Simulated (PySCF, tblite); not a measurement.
# C₃H₇NO: changes of charge

Wanted: changes of charge for C₃H₇NO (`CN(C)C=O`).

Computed with tblite 0.8.0 and PySCF 2.14.0 and routines of our own; the level stands in each step. Atoms count from 0.

**Experimental background.**

From “Ultraviolet Photodissociation of the N,N-Dimethylformamide Cation”, 2024, pmc:11647886, for the gas of C3H7NO: ionisation energy 9.25 eV (vertical).

The runs below are set against these values where they give the same quantity.

### Step 1. The system as given

12 atoms, charge 0, multiplicity 1; geometry from: start built from the parent or by distance geometry.

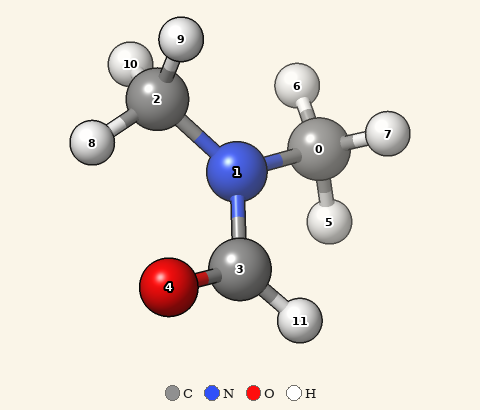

The starting geometry (carbon grey, nitrogen blue, oxygen red, hydrogen white).

### Step 2. Geometry optimisation with GFN2-xTB

What the job is given:

```
{"job": {"kind": "relax", "xc": "GFN2-xTB", "basis": "xTB"}, "charge": 0, "multiplicity": 1}
C      1.402500     0.131600     0.258200
N     -0.044700     0.071100    -0.062500
C     -0.833400    -1.058900     0.323000
C     -0.613300     1.191400    -0.754000
O     -1.839000     1.125000    -0.991800
H      1.570200     1.178500     0.590500
H      1.659700    -0.595000     1.034200
H      1.927600    -0.035800    -0.684600
H     -1.901300    -0.722800     0.318300
H     -0.746500    -1.908100    -0.403500
H     -0.594700    -1.385200     1.318700
H      0.015400     2.006800    -0.998500
```

Launch:

```sh
$ OMP_NUM_THREADS=1 python redox_run.py task.json out
```

This one command runs all jobs of the session in turn.

The program printed:

```text
step      E/eV     max force
  0    -461.62268    5.502
  1    -461.89090    3.553
  2    -461.96821    1.667
  3    -462.01424    0.636
  4    -462.04306    0.375
  5    -462.05907    0.448
  6    -462.06643    0.276
  7    -462.07174    0.183
  8    -462.07385    0.113
  9    -462.07481    0.078
 10    -462.07590    0.085
 11    -462.07751    0.149
 12    -462.07922    0.135
 13    -462.08058    0.107
 14    -462.08168    0.113
 15    -462.08301    0.152
 16    -462.08473    0.190
 17    -462.08613    0.132
 18    -462.08690    0.070
 19    -462.08739    0.072
 20    -462.08791    0.105
 21    -462.08862    0.133
 22    -462.08948    0.120
 23    -462.09052    0.094
 24    -462.09199    0.108
 25    -462.09431    0.149
 26    -462.09736    0.205
 27    -462.10075    0.183
 28    -462.10442    0.140
 29    -462.10723    0.130
 30    -462.10926    0.133
 31    -462.11119    0.118
 32    -462.11290    0.178
 33    -462.11510    0.126
 34    -462.11745    0.089
 35    -462.11837    0.063
 36    -462.11932    0.074
 37    -462.12051    0.105
 38    -462.12229    0.131
 39    -462.12459    0.154
 40    -462.12724    0.152
 41    -462.12956    0.114
 42    -462.12744    0.211
 43    -462.13157    0.105
 44    -462.13224    0.074
 45    -462.13277    0.055
 46    -462.13330    0.037
 47    -462.13362    0.046
 48    -462.13399    0.030
 49    -462.13417    0.038
 50    -462.13434    0.039
 51    -462.13458    0.040
 52    -462.13494    0.050
 53    -462.13531    0.055
 54    -462.13564    0.048
 55    -462.13594    0.044
 56    -462.13634    0.049
 57    -462.13684    0.049
 58    -462.13728    0.055
 59    -462.13757    0.056
 60    -462.13786    0.050
 61    -462.13828    0.062
 62    -462.13879    0.066
 63    -462.13929    0.054
 64    -462.13971    0.057
 65    -462.14010    0.063
 66    -462.14044    0.074
 67    -462.14098    0.053
 68    -462.14159    0.052
 69    -462.14201    0.042
 70    -462.14225    0.045
 71    -462.14252    0.034
 72    -462.14270    0.033
 73    -462.14286    0.037
 74    -462.14305    0.037
 75    -462.14327    0.034
 76    -462.14338    0.024
 77    -462.14346    0.022
 78    -462.14352    0.020
 79    -462.14357    0.014
 80    -462.14359    0.009
```

Relaxation path: (not every step is listed)

```
step  energy from step 0 (eV)  largest force (eV/Å)
   0                   0.0000                5.5019
   1                  -0.2682                3.5527
   2                  -0.3455                1.6668
   3                  -0.3916                0.6364
   4                  -0.4204                0.3746
   5                  -0.4364                0.4481
   6                  -0.4438                0.2765
   7                  -0.4491                0.1826
   8                  -0.4512                0.1131
  14                  -0.4590                0.1129
  20                  -0.4652                0.1051
  26                  -0.4747                0.2053
  32                  -0.4902                0.1777
  38                  -0.4996                0.1310
  44                  -0.5096                0.0737
  50                  -0.5117                0.0390
  56                  -0.5137                0.0488
  62                  -0.5161                0.0662
  68                  -0.5189                0.0519
  74                  -0.5204                0.0371
  75                  -0.5206                0.0343
  76                  -0.5207                0.0238
  77                  -0.5208                0.0224
  78                  -0.5208                0.0202
  79                  -0.5209                0.0139
  80                  -0.5209                0.0090
```

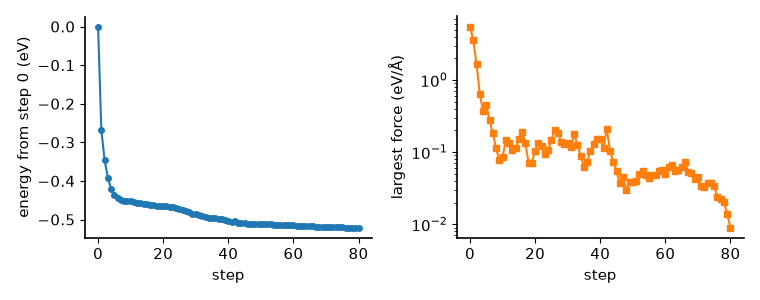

Energy and force, step by step.

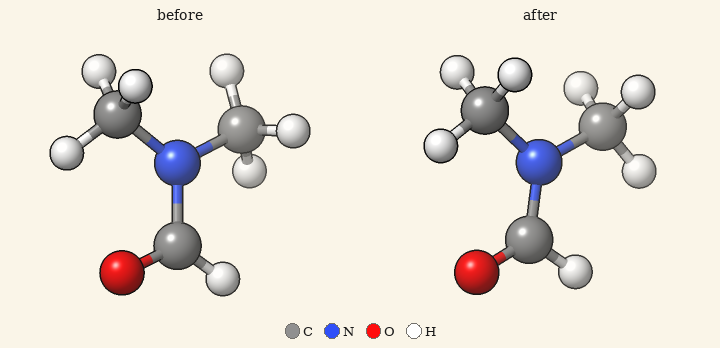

Before and after, at one scale.

Distances of close pairs at the start and the end, largest changes first:

```
  bond  before (Å)  after (Å)  change (Å)
 N1–C3       1.434      1.343      -0.091
C3–H11       1.058      1.107      +0.048
 C0–N1       1.484      1.437      -0.046
 C3–O4       1.250      1.208      -0.043
 C2–H8       1.120      1.088      -0.031
 C2–H9       1.121      1.093      -0.028
 C0–H5       1.111      1.088      -0.023
C2–H10       1.075      1.093      +0.018
```

The next job starts from the end point, and lists it.

### Step 3. Harmonic vibrations with GFN2-xTB

What the job is given:

```
{"job": {"kind": "ir", "xc": "GFN2-xTB", "basis": "xTB"}, "charge": 0, "multiplicity": 1}
C      1.341016     0.124018     0.197754
N     -0.072590     0.145330    -0.062179
C     -0.797565    -1.072948     0.208527
C     -0.715033     1.223100    -0.540531
O     -1.898190     1.288807    -0.774186
H      1.775403     1.094256    -0.036277
H      1.531440    -0.103776     1.250489
H      1.829286    -0.639534    -0.414732
H     -1.842822    -0.901940    -0.042455
H     -0.405454    -1.892929    -0.397898
H     -0.714795    -1.340764     1.264494
H     -0.028298     2.075008    -0.705060
```

The program printed:

```text
mode    cm-1     km/mol
  1     132.0      0.03
  2     163.1      0.17
  3     222.1      0.27
  4     296.2     12.28
  5     315.5     25.96
  6     383.6      1.59
  7     648.1      7.11
  8     881.4      8.96
  9     917.6      8.15
 10    1049.0      0.88
 11    1089.8     78.03
 12    1094.3      0.02
 13    1129.8      1.28
 14    1256.9     27.47
 15    1383.2      5.69
 16    1393.4      6.30
 17    1404.6     23.20
 18    1433.3     22.36
 19    1459.2      1.60
 20    1467.7     19.70
 21    1479.3      6.65
 22    1498.2     16.98
 23    1761.1    685.54
 24    2765.1    154.92
 25    2945.0     31.54
 26    2960.4     30.99
 27    2967.7     29.25
 28    2979.2     49.59
 29    3029.0     20.60
 30    3037.5      5.47
ZPE 260.447  H(298)-E 279.260  G(298)-E 183.967 kJ/mol  S 319.61 J/(mol K)
```

The strongest bands and the atoms that carry them (share of the mass-weighted mode):

```
cm⁻¹  km/mol                               atoms
1090    78.0  H8 21 %, H5 16 %, C3 14 %, C2 12 %
1257    27.5           N1 57 %, C0 12 %, C2 12 %
1761   685.5                    C3 63 %, O4 32 %
2765   154.9                            H11 94 %
2945    31.5                    H7 48 %, H6 43 %
2960    31.0                   H9 49 %, H10 42 %
2968    29.2                    H6 48 %, H7 43 %
2979    49.6                   H10 48 %, H9 43 %
```

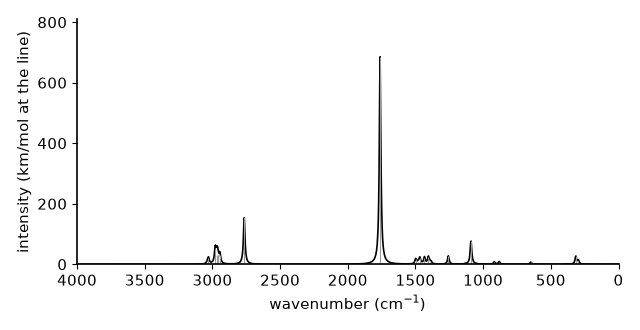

The infrared spectrum from these modes, unscaled. Lines are broadened to a width of 14 cm⁻¹ (Lorentzian).

### Step 4. Geometry optimisation at PBE0-D3(BJ)/ma-def2-SVP

Settings changed since step 3:

```diff
@@ -1,2 +1,2 @@
-{"job": {"kind": "ir", "xc": "GFN2-xTB", "basis": "xTB"}, "charge": 0, "multiplicity": 1}
+{"job": {"xc": "PBE0", "basis": "ma-def2-SVP", "d3": "d3bj", "grid": 1, "kind": "geom"}, "charge": 0, "multiplicity": 1}
 C      1.341016     0.124018     0.197754
```

The program printed:

```text
step   0  E = -248.06058618  max force = 0.014271
step   1  E = -248.06143524  max force = 0.002073
step   2  E = -248.06144905  max force = 0.000111
optimisation converged
```

Run time: 15 s. Hardware: 1 thread of Arm Neoverse V1, shared host; peak memory 0.47 GiB.

Relaxation path:

```
step  energy from step 0 (eV)  largest force component (eV/Å)
   0                   0.0000                          0.7338
   1                  -0.0231                          0.1066
   2                  -0.0235                          0.0057
```

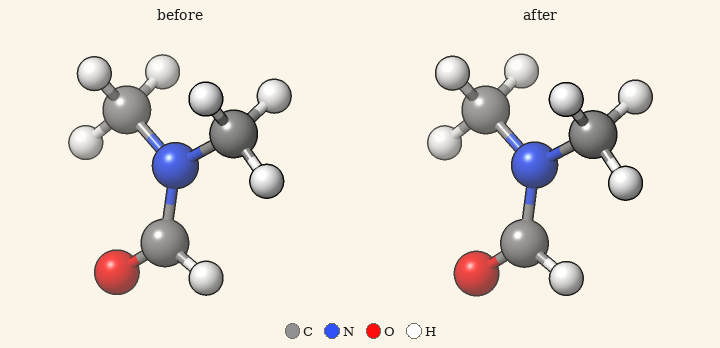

The geometry before (left) and after (right).

Close pairs (by a distance rule), those that changed most:

```
  bond  before (Å)  after (Å)  change (Å)
 N1–C3       1.343      1.359      +0.016
 C0–H5       1.088      1.099      +0.011
C2–H10       1.093      1.103      +0.011
 C2–H9       1.093      1.103      +0.010
 C0–H7       1.094      1.104      +0.010
 C0–H6       1.094      1.104      +0.010
C3–H11       1.107      1.116      +0.009
 C2–H8       1.088      1.097      +0.009
```

The final coordinates are the input of the step that follows.

```
                         at the end point                value
  point group (found at 0.08 Å tolerance)                   Cs
rotational constants (GHz, main isotopes)  8.991, 4.215, 2.979
                        dipole moment (D)                 4.19
```

### Step 5. Harmonic vibrations (C3H7NO): PBE0-D3(BJ)/ma-def2-SVP

What the job is given:

```
{"job": {"xc": "PBE0", "basis": "ma-def2-SVP", "d3": "d3bj", "grid": 2, "kind": "hessian"}, "charge": 0, "multiplicity": 1}
C      1.342664     0.128821     0.192587
N     -0.073395     0.129322    -0.057404
C     -0.808153    -1.080521     0.211489
C     -0.713698     1.226225    -0.539617
O     -1.899746     1.305142    -0.778732
H      1.763870     1.113217    -0.056214
H      1.560918    -0.082002     1.253602
H      1.856724    -0.631740    -0.420119
H     -1.863133    -0.908356    -0.035688
H     -0.425022    -1.916049    -0.398411
H     -0.726470    -1.361275     1.275087
H     -0.014419     2.080737    -0.700082
```

The program printed:

```text
coarse grid: 9752 points
cycle   1  E = -247.8986559212  dE =  6.167e-01  |g| = 7.658e-01  |ddm| = 3.561e+00
cycle   2  E = -247.3243543211  dE =  5.743e-01  |g| = 1.830e+00  |ddm| = 5.738e+00
cycle   3  E = -248.0212402544  dE = -6.969e-01  |g| = 1.044e-01  |ddm| = 4.856e+00
cycle   4  E = -248.0225871873  dE = -1.347e-03  |g| = 8.033e-02  |ddm| = 1.753e-01
cycle   5  E = -248.0240551654  dE = -1.468e-03  |g| = 1.586e-02  |ddm| = 8.196e-02
cycle   6  E = -248.0241068724  dE = -5.171e-05  |g| = 4.622e-03  |ddm| = 1.788e-02
cycle   7  E = -248.0241111802  dE = -4.308e-06  |g| = 9.400e-04  |ddm| = 5.728e-03
final grid: 93432 points
cycle   8  E = -248.0614148092  dE = -6.000e-06  |g| = 1.114e-02  |ddm| = 3.504e-02
cycle   9  E = -248.0613367700  dE =  7.804e-05  |g| = 2.251e-02  |ddm| = 3.922e-02
cycle  10  E = -248.0614405643  dE = -1.038e-04  |g| = 2.028e-03  |ddm| = 2.961e-02
cycle  11  E = -248.0614414934  dE = -9.291e-07  |g| = 1.155e-04  |ddm| = 1.989e-03
cycle  12  E = -248.0614414964  dE = -3.018e-09  |g| = 5.631e-05  |ddm| = 2.532e-04
cycle  13  E = -248.0614414972  dE = -7.522e-10  |g| = 1.365e-05  |ddm| = 8.881e-05
cycle  14  E = -248.0614414972  dE = -4.337e-11  |g| = 3.784e-06  |ddm| = 2.871e-05
converged SCF energy = -248.0614414972

mode    cm-1
  1     123.4
  2     172.5
  3     251.1
  4     321.4
  5     349.3
  6     396.0
  7     676.0
  8     903.6
  9    1023.4
 10    1077.4
 11    1103.6
 12    1115.0
 13    1167.9
 14    1320.3
 15    1412.0
 16    1414.0
 17    1442.9
 18    1446.0
 19    1450.7
 20    1472.0
 21    1478.7
 22    1534.7
 23    1827.6
 24    2978.0
 25    3031.6
 26    3039.5
 27    3106.3
 28    3116.2
 29    3160.5
 30    3188.5
ZPE 269.758  H(298)-E 288.111  G(298)-E 193.661 kJ/mol  S 316.78 J/(mol K)
```

It took 4.2 min on 1 thread of Arm Neoverse V1, shared host; peak memory 1.8 GiB.

Zero-point energy 269.76 kJ/mol (xTB gave 260.45).

### Step 6. Single point (C₃H₇NO): wB97X-D3(BJ)/ma-def2-TZVP

Geometry: PBE0-D3(BJ)/ma-def2-SVP.

Settings changed since step 5:

```diff
@@ -1,2 +1,2 @@
-{"job": {"xc": "PBE0", "basis": "ma-def2-SVP", "d3": "d3bj", "grid": 2, "kind": "hessian"}, "charge": 0, "multiplicity": 1}
+{"job": {"kind": "sp", "xc": "wB97X", "basis": "ma-def2-TZVP", "d3": "d3bj", "grid": 2}, "charge": 0, "multiplicity": 1}
 C      1.342664     0.128821     0.192587
```

The program printed:

```text
coarse grid: 9752 points
cycle   1  E = -248.5629999109  dE =  8.260e-01  |g| = 8.532e-01  |ddm| = 2.336e+00
cycle   2  E = -248.3963481154  dE =  1.667e-01  |g| = 1.333e+00  |ddm| = 1.818e+00
cycle   3  E = -248.7125957692  dE = -3.162e-01  |g| = 5.455e-02  |ddm| = 1.157e+00
cycle   4  E = -248.7131480724  dE = -5.523e-04  |g| = 4.299e-02  |ddm| = 7.385e-02
cycle   5  E = -248.7135024036  dE = -3.543e-04  |g| = 7.278e-03  |ddm| = 3.084e-02
cycle   6  E = -248.7135295620  dE = -2.716e-05  |g| = 2.814e-03  |ddm| = 1.726e-02
cycle   7  E = -248.7135342749  dE = -4.713e-06  |g| = 1.038e-03  |ddm| = 8.896e-03
final grid: 93432 points
cycle   8  E = -248.7026085310  dE = -3.892e-05  |g| = 4.517e-03  |ddm| = 3.567e-02
cycle   9  E = -248.7026068782  dE =  1.653e-06  |g| = 5.674e-03  |ddm| = 5.814e-03
cycle  10  E = -248.7026121828  dE = -5.305e-06  |g| = 4.715e-04  |ddm| = 3.533e-03
cycle  11  E = -248.7026122379  dE = -5.516e-08  |g| = 2.572e-04  |ddm| = 4.956e-04
cycle  12  E = -248.7026122539  dE = -1.595e-08  |g| = 5.663e-05  |ddm| = 2.442e-04
cycle  13  E = -248.7026122557  dE = -1.789e-09  |g| = 3.500e-05  |ddm| = 1.421e-04
converged SCF energy = -248.7026122557
```

It took 13 s on 1 thread of Arm Neoverse V1, shared host; peak memory 0.68 GiB.

### Step 7. Single point (C₃H₇NO+ (doublet)): wB97X-D3(BJ)/ma-def2-TZVP

Geometry: PBE0-D3(BJ)/ma-def2-SVP, that of another charge or spin state.

Settings changed since step 6:

```diff
@@ -1,2 +1,2 @@
-{"job": {"kind": "sp", "xc": "wB97X", "basis": "ma-def2-TZVP", "d3": "d3bj", "grid": 2}, "charge": 0, "multiplicity": 1}
+{"job": {"kind": "sp", "xc": "wB97X", "basis": "ma-def2-TZVP", "d3": "d3bj", "grid": 2}, "charge": 1, "multiplicity": 2}
 C      1.342664     0.128821     0.192587
```

The program printed:

```text
final grid: 93432 points
cycle   1  E = -248.3574556479  dE = -2.259e-10  |g| = 9.539e-06  |ddm| = 1.882e-05
converged SCF energy = -248.3574556479
```

It took 61 s on 1 thread of Arm Neoverse V1, shared host; peak memory 0.82 GiB.

[end of part 1 of 4]
